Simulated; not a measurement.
**C2H7AlZn: one molecule under many settings**

Aim: run C2H7AlZn under a spread of inputs, and see what each costs and gives.

The runs use an electronic-structure code, Gaussian basis; the settings change from run to run.

**1. The molecule**

An earlier PBE0-D4 in a triple-zeta def2 set relaxation fixed the geometry.

SMILES `[CH3][Zn][CH2][AlH2]`, 11 atoms, charge 0, spin multiplicity 1.

Atoms are counted from 1 here; the program's logs count them from 0.

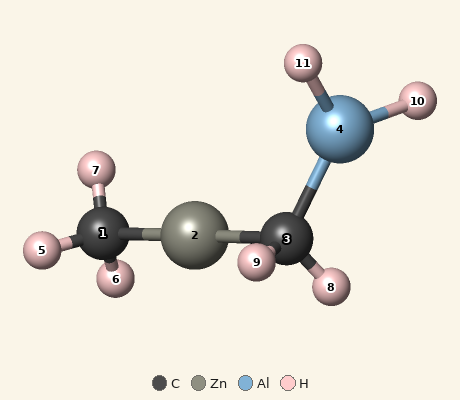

The geometry (carbon dark grey, zinc grey, aluminium light blue, hydrogen pink); atoms are numbered from 1 in the order of the file.

**2. revPBE0/def2-mTZVPP**

This run has atoms shaken by 0.08 Å.

in.yaml reads:

```yaml
crystal:
  periodic: [false, false, false]
  atoms:
    - {symbol: C, position_ang: [-0.282109, 2.747047, 0.017691]}
    - {symbol: Zn, position_ang: [-0.383024, 0.572788, 0.194872]}
    - {symbol: C, position_ang: [-0.719781, -1.387693, 0.213545]}
    - {symbol: Al, position_ang: [0.790783, -2.424158, -0.295867]}
    - {symbol: H, position_ang: [-0.155584, 3.048418, 1.051257]}
    - {symbol: H, position_ang: [-0.710527, 2.971487, -0.638616]}
    - {symbol: H, position_ang: [1.038308, 2.744146, -0.231208]}
    - {symbol: H, position_ang: [-1.657384, -1.485599, -0.341342]}
    - {symbol: H, position_ang: [-1.048996, -1.610373, 1.232580]}
    - {symbol: H, position_ang: [0.985254, -2.821101, -1.791593]}
    - {symbol: H, position_ang: [1.851280, -2.581652, 0.819007]}
basis:
  gaussian: {orbitals: def2-mTZVPP}
hamiltonian: {xc: {name: revPBE0}}
output: {forces: true}
```

On the command line:

```console
> dft run in.yaml --threads 2 --pin off --events-out ev --progress --plain --max-ram 31744MiB --backend cpu
```

The log of the run, shortened:

```text
Functional definition: revPBE0
  name "revPBE0"
  cite "Zhang & Yang, Phys. Rev. Lett. 80, 890 (1998) doi:10.1103/PhysRevLett.80.890"
  cite "Adamo & Barone, J. Chem. Phys. 110, 6158 (1999) doi:10.1063/1.478522"
  cite "Perdew, Burke & Ernzerhof, Phys. Rev. Lett. 77, 3865 (1996) doi:10.1103/PhysRevLett.77.3865"
[...]
1246 factors; integrals over basis functions are off by at most 1.7e-3 eV
[...]
mean field -57195.54471895 eV, -2101.8974998886 hartree, gradient 8.3e-5 eV, S^2 0.000000; 0 other end points of the search recorded, 0 dependent functions left out
[...]
reference -57195.54476963 eV, -2101.8975017514 hartree; 31, 31 occupied and 97, 97 virtual orbitals, 1246 factors
Total energy: -57195.54476963 eV, -2101.8975017514 hartree
Atom 0 at    -0.282109     2.747047     0.017691 Å, force    17.251641    -9.798253    17.616289 eV/Å
Atom 1 at    -0.383024     0.572788     0.194872 Å, force    -0.300101     1.432325    -0.279125 eV/Å
Atom 2 at    -0.719781    -1.387693     0.213545 Å, force    -0.677268     0.275672     0.323023 eV/Å
Atom 3 at     0.790783    -2.424158    -0.295867 Å, force    -0.338444     0.317957    -0.139148 eV/Å
Atom 4 at    -0.155584     3.048418     1.051257 Å, force    -1.256403     0.865233    -0.268793 eV/Å
Atom 5 at    -0.710527     2.971487    -0.638616 Å, force   -11.951229     7.164766   -17.221085 eV/Å
Atom 6 at     1.038308     2.744146    -0.231208 Å, force    -3.893151     0.133459     0.106788 eV/Å
Atom 7 at    -1.657384    -1.485599    -0.341342 Å, force     0.075132     0.034902    -0.524017 eV/Å
Atom 8 at    -1.048996    -1.610373     1.232580 Å, force     0.297895     0.098310     0.425417 eV/Å
Atom 9 at     0.985254    -2.821101    -1.791593 Å, force     0.197883    -0.253896    -0.409383 eV/Å
Atom 10 at     1.851280    -2.581652     0.819007 Å, force     0.594045    -0.270475     0.370034 eV/Å
Dipole moment:    -0.130226    -0.031133     0.130364 e Å
```

It took 2.7 s on 2 threads of AMD EPYC 7R13, shared host.

Largest force 26.532 eV/Å, dipole 0.90 D.

**3. RPA/def2-SVPD**

Options: a point charge of 2.00 e beside it, correlated electrons set to all.

in.yaml reads:

```yaml
crystal:
  periodic: [false, false, false]
  atoms:
    - {symbol: C, position_ang: [-0.080162, 2.545413, 0.053898]}
    - {symbol: Zn, position_ang: [-0.386864, 0.630268, 0.131263]}
    - {symbol: C, position_ang: [-0.712764, -1.288386, 0.214922]}
    - {symbol: Al, position_ang: [0.825432, -2.320869, -0.290814]}
    - {symbol: H, position_ang: [-0.192066, 2.999620, 1.041687]}
    - {symbol: H, position_ang: [-0.791392, 3.028620, -0.620776]}
    - {symbol: H, position_ang: [0.928051, 2.766816, -0.305672]}
    - {symbol: H, position_ang: [-1.566647, -1.458734, -0.451601]}
    - {symbol: H, position_ang: [-1.020458, -1.477551, 1.250228]}
    - {symbol: H, position_ang: [1.079325, -2.696854, -1.817349]}
    - {symbol: H, position_ang: [1.917535, -2.728342, 0.794204]}
basis:
  gaussian: {orbitals: def2-SVPD, point_charges: [{charge: 2.00, position_ang: [6.469, -0.864, -0.553]}]}
hamiltonian: {xc: {name: HF}}
correlation: {method: rpa, electrons: all}
```

Same command.

The log of the run:

```text
Functional definition: HF
  name "HF"
  cite "Fock, Z. Phys. 61, 126 (1930) doi:10.1007/BF01340294"
  parent pbe
  exchange = exact_x
  correlation = 0
1486 factors; integrals over basis functions are off by at most 1.2e-3 eV
mean field evaluation 1: about -57117.3357 eV, gradient 3.4e1 eV
mean field evaluation 2: about -57117.6138 eV, gradient 3.4e1 eV
mean field evaluation 4: about -57120.6216 eV, gradient 4.0e0 eV
mean field evaluation 8: about -57120.6648 eV, gradient 2.4e-1 eV
mean field -57120.66515399 eV, -2099.1457266317 hartree, gradient 2.5e-6 eV, S^2 0.000000; 0 other end points of the search recorded, 0 dependent functions left out
reference -57120.66515399 eV, -2099.1457266317 hartree; 31, 31 occupied and 123, 123 virtual orbitals, 1486 factors
Total energy: -57144.99614956 eV, -2100.0398742266 hartree
```

Run time: 4.5 s. Hardware: 2 threads of AMD EPYC 7R13, shared host.

**4. CCSD/6-31G***

Options: charge +1, multiplicity 2, restricted open-shell orbitals, coordinates scaled by 0.92, correlated electrons set to outside_noble_gas.

in.yaml reads:

```yaml
crystal:
  periodic: [false, false, false]
  atoms:
    - {symbol: C, position_ang: [-0.073749, 2.341780, 0.049586]}
    - {symbol: Zn, position_ang: [-0.355915, 0.579847, 0.120762]}
    - {symbol: C, position_ang: [-0.655743, -1.185315, 0.197728]}
    - {symbol: Al, position_ang: [0.759398, -2.135200, -0.267549]}
    - {symbol: H, position_ang: [-0.176701, 2.759650, 0.958352]}
    - {symbol: H, position_ang: [-0.728081, 2.786330, -0.571114]}
    - {symbol: H, position_ang: [0.853807, 2.545470, -0.281218]}
    - {symbol: H, position_ang: [-1.441316, -1.342035, -0.415473]}
    - {symbol: H, position_ang: [-0.938821, -1.359347, 1.150210]}
    - {symbol: H, position_ang: [0.992979, -2.481106, -1.671961]}
    - {symbol: H, position_ang: [1.764132, -2.510075, 0.730668]}
basis:
  gaussian: {orbitals: "6-31G*"}
total_charge: 1
magnetization: {spin_polarized: false, initial_magnetization: 1}
hamiltonian: {xc: {name: HF}}
correlation: {method: ccsd, electrons: outside_noble_gas}
```

The command is unchanged.

The log of the run, shortened:

```text
Functional definition: HF
  name "HF"
  cite "Fock, Z. Phys. 61, 126 (1930) doi:10.1007/BF01340294"
  parent pbe
[...]
999 factors; integrals over basis functions are off by at most 1.1e-3 eV
[...]
mean field -57111.13095714 eV, -2098.7953513599 hartree, gradient 9.3e-6 eV, S^2 0.750000; 11 other end points of the search recorded, 0 dependent functions left out
[...]
determinant -57111.13095714 eV, -2098.7953513599 hartree, with singles and doubles -57127.30213165 eV, -2099.3896310619 hartree
determinant -57110.73665445 eV, -2098.7808610033 hartree, with singles and doubles -57127.21343471 eV, -2099.3863715097 hartree
determinant -57110.71811282 eV, -2098.7801796109 hartree, with singles and doubles -57127.25952775 eV, -2099.3880653977 hartree
determinant -57109.01902699 eV, -2098.7177393584 hartree, with singles and doubles -57125.91111336 eV, -2099.3385120826 hartree
determinant -57111.13095714 eV, -2098.7953513599 hartree, with singles and doubles -57127.32076162 eV, -2099.3903157008 hartree
determinant -57110.73665445 eV, -2098.7808610033 hartree, with singles and doubles -57127.26531540 eV, -2099.3882780897 hartree
determinant -57110.71811282 eV, -2098.7801796109 hartree, with singles and doubles -57127.28685844 eV, -2099.3890697819 hartree
16 core orbitals not correlated: weight in the atoms' cores, before any rotation towards them, 1.000 or more for the frozen orbitals, at most 0.000 for the correlated occupied ones
reference -57111.13095714 eV, -2098.7953513599 hartree; 15, 14 occupied and 68, 69 virtual orbitals, 999 factors
second order -15.57084481 eV of doubles, -0.08414272 eV of singles
cycle   1  -16.18980598 eV  change   -1.5e-6 eV  update   3.0e-6
Total energy: -57127.32076312 eV, -2099.3903157558 hartree
```

It took 67 s on 2 threads of AMD EPYC 7R13, shared host; peak memory 0.81 GiB.

T1 0.040.

**5. RPBE/def2-TZVPP**

This run has charge -1, multiplicity 2, coordinates scaled by 0.92.

Edit in.yaml of step 4 so:

```diff
@@ -15,6 +15,6 @@
 basis:
-  gaussian: {orbitals: "6-31G*"}
-total_charge: 1
-magnetization: {spin_polarized: false, initial_magnetization: 1}
-hamiltonian: {xc: {name: HF}}
-correlation: {method: ccsd, electrons: outside_noble_gas}
+  gaussian: {orbitals: def2-TZVPP}
+total_charge: -1
+magnetization: {spin_polarized: true, initial_magnetization: 1}
+hamiltonian: {xc: {name: RPBE}}
+output: {forces: true}
```

The command is unchanged.

The log of the run, shortened:

```text
Functional definition: RPBE
  name "RPBE"
  cite "Hammer, Hansen & Nørskov, Phys. Rev. B 59, 7413 (1999) doi:10.1103/PhysRevB.59.7413"
  cite "Perdew, Burke & Ernzerhof, Phys. Rev. Lett. 77, 3865 (1996) doi:10.1103/PhysRevLett.77.3865"
[...]
1541 factors; their error is unknown
[...]
mean field -57201.18808395 eV, -2102.1048897275 hartree, gradient 1.7e-5 eV, S^2 0.754054; 4 other end points of the search recorded, 0 dependent functions left out
[...]
reference -57201.18814246 eV, -2102.1048918775 hartree; 32, 31 occupied and 234, 235 virtual orbitals, 1541 factors
Total energy: -57201.18814246 eV, -2102.1048918775 hartree
Atom 0 at    -0.073749     2.341780     0.049586 Å, force     0.210817    -0.478271    -0.091050 eV/Å
Atom 1 at    -0.355915     0.579847     0.120762 Å, force     0.037991    -0.602898    -0.015173 eV/Å
Atom 2 at    -0.655743    -1.185315     0.197728 Å, force    -0.551948     0.705371     0.184238 eV/Å
Atom 3 at     0.759398    -2.135200    -0.267549 Å, force     1.823901    -1.148334    -0.598391 eV/Å
Atom 4 at    -0.176701     2.759650     0.958352 Å, force    -0.451666     1.709743     3.639030 eV/Å
Atom 5 at    -0.728081     2.786330    -0.571114 Å, force    -2.650527     1.814690    -2.453652 eV/Å
Atom 6 at     0.853807     2.545470    -0.281218 Å, force     3.692193     0.924494    -1.311145 eV/Å
Atom 7 at    -1.441316    -1.342035    -0.415473 Å, force    -3.106149    -0.793084    -2.144671 eV/Å
Atom 8 at    -0.938821    -1.359347     1.150210 Å, force    -1.282942    -0.855875     3.536752 eV/Å
Atom 9 at     0.992979    -2.481106    -1.671961 Å, force     0.447429    -0.611850    -2.527877 eV/Å
Atom 10 at     1.764132    -2.510075     0.730668 Å, force     1.830902    -0.663985     1.781939 eV/Å
Dipole moment:    -0.713971     1.261851     0.242893 e Å
```

It took 11 s on 2 threads of AMD EPYC 7R13, shared host; peak memory 0.6 GiB.

Largest force 4.046 eV/Å, ⟨S²⟩ 0.754.

**6. PBE0-DH/def2-SVPD**

Set apart from the defaults: a grid of angular degree 11.

in.yaml reads:

```yaml
crystal:
  periodic: [false, false, false]
  atoms:
    - {symbol: C, position_ang: [-0.080162, 2.545413, 0.053898]}
    - {symbol: Zn, position_ang: [-0.386864, 0.630268, 0.131263]}
    - {symbol: C, position_ang: [-0.712764, -1.288386, 0.214922]}
    - {symbol: Al, position_ang: [0.825432, -2.320869, -0.290814]}
    - {symbol: H, position_ang: [-0.192066, 2.999620, 1.041687]}
    - {symbol: H, position_ang: [-0.791392, 3.028620, -0.620776]}
    - {symbol: H, position_ang: [0.928051, 2.766816, -0.305672]}
    - {symbol: H, position_ang: [-1.566647, -1.458734, -0.451601]}
    - {symbol: H, position_ang: [-1.020458, -1.477551, 1.250228]}
    - {symbol: H, position_ang: [1.079325, -2.696854, -1.817349]}
    - {symbol: H, position_ang: [1.917535, -2.728342, 0.794204]}
basis:
  gaussian: {orbitals: def2-SVPD, final_grid: {core_spheres: 5, valence_spheres: 4, degree: 11}}
hamiltonian: {xc: {name: PBE0-DH}}
```

Launched as before.

The log of the run, shortened:

```text
Functional definition: PBE0-DH
  name "PBE0-DH"
  cite "Brémond & Adamo, J. Chem. Phys. 135, 024106 (2011) doi:10.1063/1.3604569"
  cite "Perdew, Burke & Ernzerhof, Phys. Rev. Lett. 77, 3865 (1996) doi:10.1103/PhysRevLett.77.3865"
[...]
1486 factors; integrals over basis functions are off by at most 1.2e-3 eV
[...]
mean field -57175.27082475 eV, -2101.1524480192 hartree, gradient 9.4e-6 eV, S^2 0.000000; 0 other end points of the search recorded, 0 dependent functions left out
12 core orbitals not correlated, not the lowest: weight in the atoms' cores, before any rotation towards them, 1.000 or more for the frozen orbitals, at most 0.000 for the correlated occupied ones
reference -57175.27086650 eV, -2101.1524495534 hartree; 19, 19 occupied and 123, 123 virtual orbitals, 1486 factors
second order -25.81421427 eV of doubles, -0.00000000 eV of singles
Total energy: -57178.49764329 eV, -2101.2710314131 hartree
```

Run time: 3.1 s. Hardware: 2 threads of AMD EPYC 7R13, shared host.

(Continued in part 2 of 2.)
